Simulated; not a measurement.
# RbCl: the best doping with holes

RbCl in the cubic space group Pm3̄m, with a = 3.785 Å, at 300 K. The bands were computed in the unnamed code with LDA on 18 × 18 × 18 k-points. The Boltzmann equation is solved for rigid bands with a constant relaxation time τ.

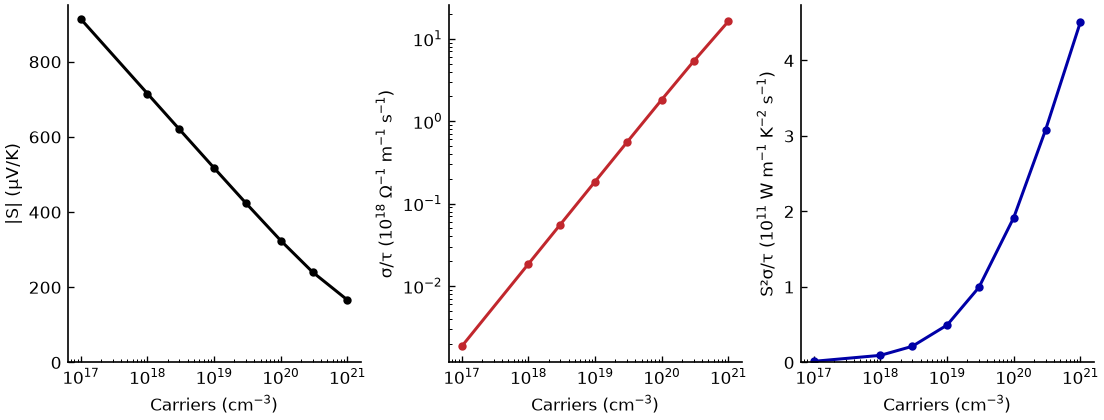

More holes conduct better but lower |S|; S²σ weighs the two. Here S²σ/τ still rises at 10²¹ cm⁻³, the heaviest doping shown, where |S| is 166 µV/K. To turn this into a power factor one needs τ, which these bands don't give: with τ = 10 fs it would be 45 µW cm⁻¹ K⁻². A crystal with so wide a gap can hardly be doped like this; the curves show what its bands alone would give. This is not the usual form of RbCl, which has the space group Fm3̄m.

Measured cost of this study's runs, whether or not they are used above (unnamed code, LDA, RbCl, 2 atoms, k-mesh 6×6×6, cutoff 420 eV), all on 4 threads of Arm Neoverse V2, shared host:

| run | dense mesh | runs | wall time |
| --- | --- | --- | --- |
| SCF | – | 2 | 0.33 to 0.39 s each |
| SCF, dense-mesh levels and bands, from a saved state | 18×18×18 | 1 | 1.6 s |
| SCF and states at listed k-points, from a saved state | – | 1 | 1.6 s |
